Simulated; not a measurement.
```
CELL_PARAMETERS angstrom
3.84172 0.00000 0.00000
0.00000 6.65405 0.00000
0.00000 0.00000 32.68625
ATOMIC_POSITIONS crystal
Ca 0.99907 0.09095 0.51796
Ca 0.49899 0.59353 0.52650
Ca 0.49923 0.24437 0.62297
Ca 0.99974 0.75248 0.62650
Ca 0.99964 0.41294 0.71949
Ca 0.49951 0.91701 0.72177
```

Level of theory: DFT PBEsol, scalar-relativistic, plane waves, PAW.

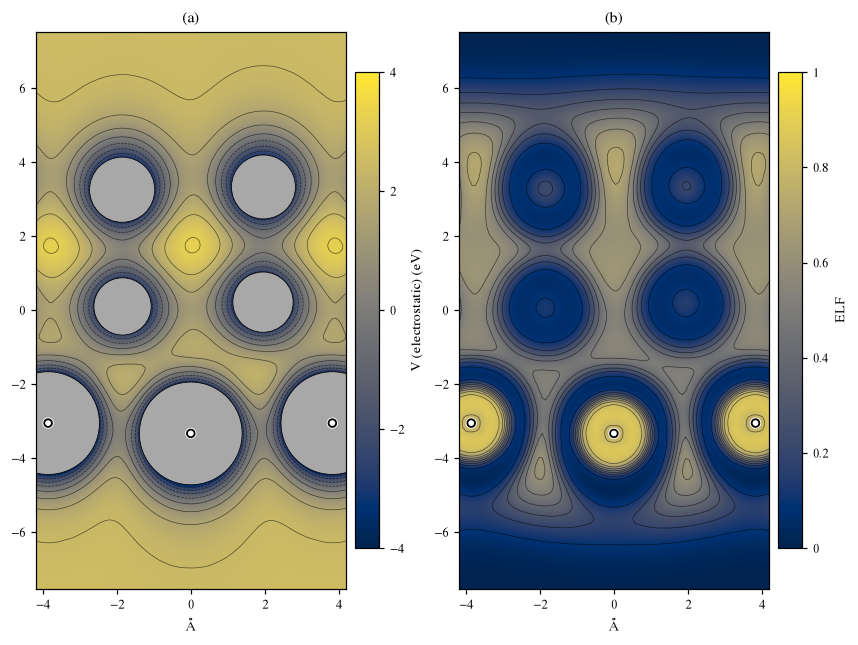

Ca (slab). (a) electrostatic potential (local pseudopotential plus Hartree) felt by an electron; (b) electron localisation function on the (110) plane of the calculation cell, a cut from vacuum to vacuum. Circles mark the nuclei in the plane (Ca). Grey discs cover the atomic cores in the potential map.

> Read the bonding off the picture.

Atoms in the plane: Ca.
Ca–Ca (3.84 Å): the ELF is about 0.45 at the midpoint; no localised pair shows between them.
Ca–Ca (3.87 Å): the ELF is about 0.50 at the midpoint: no shared electron pair shows on this line.
The features right at Ca lie inside the PAW spheres, where the map follows smoothed inner orbitals and isn't to be read closely.

> Metal or insulator at this level of theory?

It is metallic or semimetallic at this level of theory: no gap opens.

Cost: the PBEsol single point behind this (6 atoms in its input) took 14 s of wall time on 4 threads of Intel Xeon Platinum 8488C (Sapphire Rapids), with a peak memory of 1.4 GiB. The command was `dft run input.yaml --threads 4 --pin off --max-ram 10240MiB --backend cpu --events-out ev --progress --plain --runs-dir out`. The host was shared, and the program was a development build.
